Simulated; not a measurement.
# VRu: magnetic states, part 2 of 2

The task, for VRu: make a base run at the listed cell, then find which magnetic order is lowest.

DFT PBEsol, scalar-relativistic, plane waves, PAW. The steps go on from the part before.

## (9) Magnetic start: antiferromagnetic, doubled cell, propagation vector (1/2, 1/2, 1/2)

input.yaml reads:

```yaml
crystal:
  lattice:
    - [3.0, 0.0, 3.0]
    - [0.0, 3.0, 3.0]
    - [0.0, 0.0, 6.0]
  atoms:
    - { symbol: V, position: [0.5, 0.5, 0.75], spin: 2.0 }
    - { symbol: Ru, position: [0.0, 0.0, 0.0] }
    - { symbol: V, position: [0.5, 0.5, 0.25], spin: -2.0 }
    - { symbol: Ru, position: [0.0, 0.0, 0.5] }
basis:
  ecutwfc: 420
kpoints:
  mp_grid: { grid: [14, 14, 7] }
hamiltonian:
  xc: pbesol
scf:
  occupations: { method: gaussian, width: 0.1 }
  lower_state_search: "off"
output:
  forces: true
  stress: true
  eigenvalues: true
  populations: true
  write_density: true
  write_potential: true
  elf: true
  volumetric_format: npy
magnetization:
  spin_polarized: true
```

Launch:

```
$ dft run input.yaml --threads 1 --pin off --max-ram 2560MiB --backend cpu --events-out ev --progress --plain --runs-dir out
```

The program printed, cut to the lines that bear on the results:

```text
Warning: RAYON_NUM_THREADS=1 ignored (pool sized by the plan → 1); use --threads N
[...]
Pseudopotentials: kind: paw
Pseudopotential: V, paw, valence charge 13, recommended cutoff 420 eV (normal), V.paw
Pseudopotential: Ru, paw, valence charge 16, recommended cutoff 420 eV (normal), Ru.paw
Functional definition: PBEsol
[...]
Crystal: 4 atoms, lattice volume = 54.000 Å³
Basis set: ecut = 420 eV, 1067 PW (Γ), exchange–correlation on 60×60×90 points (8 copies of the dense FFT grid, shifted against one another)
Bands: 38, of which v1, the nominal top of the filled ones, is band 29 counted from 1 (28 counted from 0)
Symmetry: 48 space group operations
Space group: Fm-3m (ITA 225), of the structure as read, at distance tolerance 3.8e-5 Å
Magnetic group: BNS 225.121 (UNI 1623), of the structure as read, at distance tolerance 3.8e-5 Å
k-points: 60 of 1372
[...]
Starting moments: Σ|m| = 4 μB on 2 of 4 sites
Starting magnetic order: antiferromagnet; a translation exchanges its spin sublattices: spin-degenerate at every k-point
[...]
WARN: the starting moments were not kept: the SCF closed with an absolute magnetisation of 1.0e-4 μB, where they sum to 4 μB in size (2 sites). That is at most 0.1 of that sum. Measured as dr2_m measures the in/out step, that magnetisation stands 3.6e-9 eV from none, at or under the [...]
Per-site moments (μB) at R_I (Å): [(4.510159878774657e-5, 1.0717064371832428), (1.5608695953788482e-7, 1.0717064371832428), (4.289263762229277e-5, 1.0717064371832428), (1.5608695952365668e-7, 1.0717064371832428)]
Free energy (F): -17404.426631 eV
[...]
E sigma→0 (E₀):  -17404.409421 eV
Entropy (-TS):   -0.034421 eV (-8.605 meV/atom)
Fermi energy:    20.639401 eV
[...]
--- Forces (eV/Å), atoms counted from 1 ---
  atom   1  V      0.00000000    -0.00000000    -0.00000000
  atom   2  Ru     0.00000000    -0.00000000    -0.00000000
  atom   3  V      0.00000000     0.00000000     0.00000000
  atom   4  Ru    -0.00000000     0.00000000    -0.00000000
[...]
--- Stress (GPa, compression-positive) ---
       -7.621803      -0.000000      -0.000000
       -0.000000      -7.621803      -0.000000
       -0.000000      -0.000000      -7.621803
  P = ⅓ Tr σ = -7.6218 GPa (-76.218 kbar)
--- Band table (eV; the first three rows and the last of 120) ---
[...]
--- Löwdin populations: 4 sites ---
  site symbol       q [e]    m [muB]
     0      V     12.6192     0.0001
     1     Ru     16.1289    -0.0000
     2      V     12.6192     0.0000
     3     Ru     16.1289    -0.0000
  spilling = 0.008687 (of n_electrons = 58.000000)
```

Wall time 29 s (1 thread of Arm Neoverse V1, shared host); peak memory 0.47 GiB.

Site by site:

| atom | Löwdin electrons |
| --- | --- |
| V1 | 12.62 |
| Ru2 | 16.13 |
| V3 | 12.62 |
| Ru4 | 16.13 |

The Löwdin counts miss 0.50 of the 58 electrons, which the atomic orbitals do not span, so they are no charges.

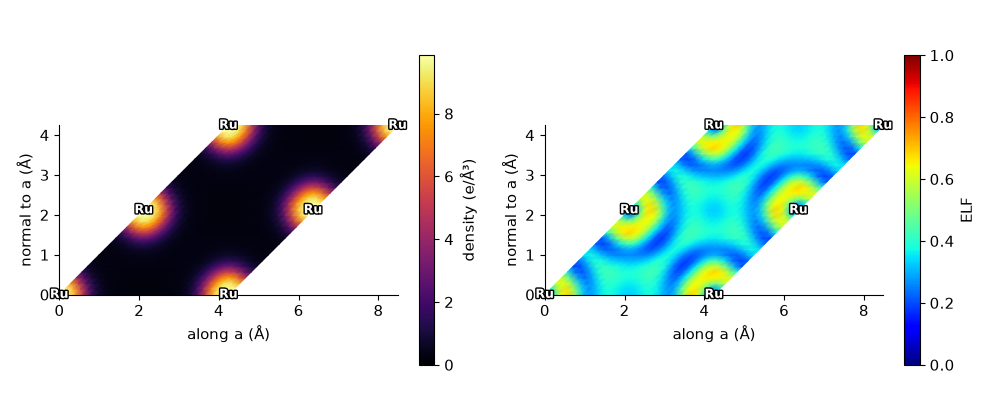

Density (left) and ELF (right) in a lattice plane of the grid's cell (edges 4.24 and 6.00 Å, at 0.000 of the third edge), which holds Ru. Only atoms in the plane are labelled. Both are smooth fields of the valence electrons: close to the nuclei they are not physical.

This run gives -4351.1024 eV/atom at zero smearing, pressure -7.62 GPa and no gap on the mesh. The moments have vanished. The log warns that the starting moments were lost.

## (10) Magnetic start: small parallel starting moments

input.yaml reads:

```yaml
crystal:
  lattice:
    - [3.0, 0.0, 0.0]
    - [0.0, 3.0, 0.0]
    - [0.0, 0.0, 3.0]
  atoms:
    - { symbol: V, position: [0.5, 0.5, 0.5], spin: 0.5 }
    - { symbol: Ru, position: [0.0, 0.0, 0.0] }
basis:
  ecutwfc: 420
kpoints:
  mp_grid: { grid: [14, 14, 14] }
hamiltonian:
  xc: pbesol
scf:
  occupations: { method: gaussian, width: 0.1 }
  lower_state_search: "off"
output:
  forces: true
  stress: true
  eigenvalues: true
  populations: true
magnetization:
  spin_polarized: true
```

Launch:

```
$ dft run input.yaml --threads 1 --pin off --max-ram 2560MiB --backend cpu --events-out ev --progress --plain --runs-dir out
```

The program printed, cut to the lines that bear on the results:

```text
[...]
SCF converged after 19 iterations
Magnetization: 0.4761 μB (14.7380 up, 14.2620 down)
Absolute magnetization: 0.5456 μB (∫|ρ↑−ρ↓|, with the PAW one-centre terms)
Spin contamination: 0.0080 ħ² per cell (⟨S²⟩ above its minimum at these occupations)
Per-site moments (μB) at R_I (Å): [(0.4482557846806657, 1.0717064371832428), (-0.027558092152246527, 1.0717064371832428)]
Free energy (F): -8702.215270 eV
[...]
E sigma→0 (E₀):  -8702.207858 eV
Entropy (-TS):   -0.014823 eV (-7.412 meV/atom)
Fermi energy:    20.616124 eV
[...]
--- Forces (eV/Å), atoms counted from 1 ---
  atom   1  V      0.00000000    -0.00000000     0.00000000
  atom   2  Ru    -0.00000000    -0.00000000     0.00000000
[...]
--- Stress (GPa, compression-positive) ---
       -7.138031       0.000000       0.000000
        0.000000      -7.138031       0.000000
        0.000000       0.000000      -7.138031
  P = ⅓ Tr σ = -7.1380 GPa (-71.380 kbar)
--- Band table (eV; the first three rows and the last of 240) ---
  k-point 0 ↑: bands = ["-52.5453", "-44.1788", "-22.4976", "-22.4976", "-22.4976", "-18.0182", "-18.0182", "-18.0182", "12.5416", "14.8923", "14.8923", "18.4663", "18.4663", "18.4663", "21.1482", "21.1482", "22.7018", "22.7018", "22.7018"]
[...]
--- Löwdin populations: 2 sites ---
  site symbol       q [e]    m [muB]
     0      V     12.6164     0.5206
     1     Ru     16.1315    -0.0490
  spilling = 0.008694 (of n_electrons = 29.000000)
```

Run time: 17 s. Hardware: 1 thread of Arm Neoverse V1, shared host; peak memory 0.38 GiB.

Read-out: -4351.1039 eV/atom at zero smearing, pressure -7.14 GPa and no gap on the mesh. Site moments in spheres: V +0.45 μB; cell moment 0.48 μB.

## (11) Which state is lowest

All runs keep the base geometry. A propagation vector, in units of the reciprocal vectors, doubles the cell. Energies are extrapolated to zero smearing. Site moments are spin moments in atom-centred spheres that scale with the neighbour distance.

| start | ends | energy above the lowest (meV/atom) | site moments (μB) | gap on the mesh (eV) | pressure (GPa) | CPU time |
| --- | --- | --- | --- | --- | --- | --- |
| ferromagnetic | ferromagnetic | 0.00 | V +0.45 | metal | -7.1 | 20 s |
| large parallel starting moments | ferromagnetic | 0.00 | V +0.45 | metal | -7.1 | 21 s |
| small parallel starting moments | ferromagnetic | 0.00 | V +0.45 | metal | -7.1 | 17 s |
| no spin | non-magnetic (imposed) | 1.57 | none | metal | -7.6 | 3.5 s |
| antiferromagnetic, doubled cell, propagation vector (0, 0, 1/2) | non-magnetic | 1.57 | none over 0.05 | metal | -7.6 | 1.8 min |
| antiferromagnetic, doubled cell, propagation vector (0, 1/2, 1/2) | non-magnetic | 1.57 | none over 0.05 | metal | -7.6 | 1.7 min |
| antiferromagnetic, doubled cell, propagation vector (1/2, 1/2, 1/2) | non-magnetic | 1.57 | none over 0.05 | metal | -7.6 | 29 s |

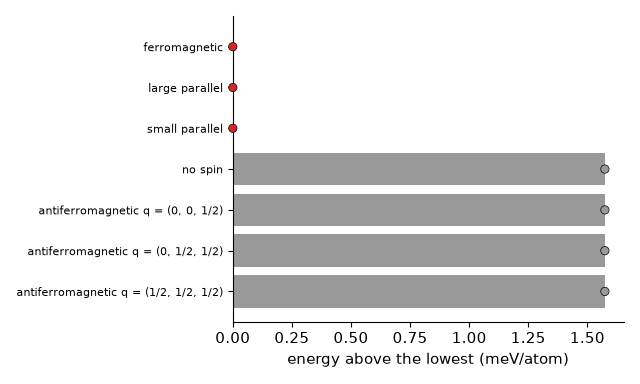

Energy of the state reached from each start; grey ends non-magnetic, red ferromagnetic, blue antiferromagnetic, green ferrimagnetic.

## (12) Summary of results

This closing draws on all 2 parts.

| quantity | value |
| --- | --- |
| base run | pressure -7.1 GPa, largest force 0.00 eV/Å, no gap on the mesh |
| lowest state | ferromagnetic; moments V +0.45 μB; metal |

What this shows: The lowest state is ferromagnetic, with site moments V +0.45 μB; the best non-magnetic state lies 1.57 meV/atom higher, too close to call on this mesh. Only these starts were tried, so a lower state is not ruled out.
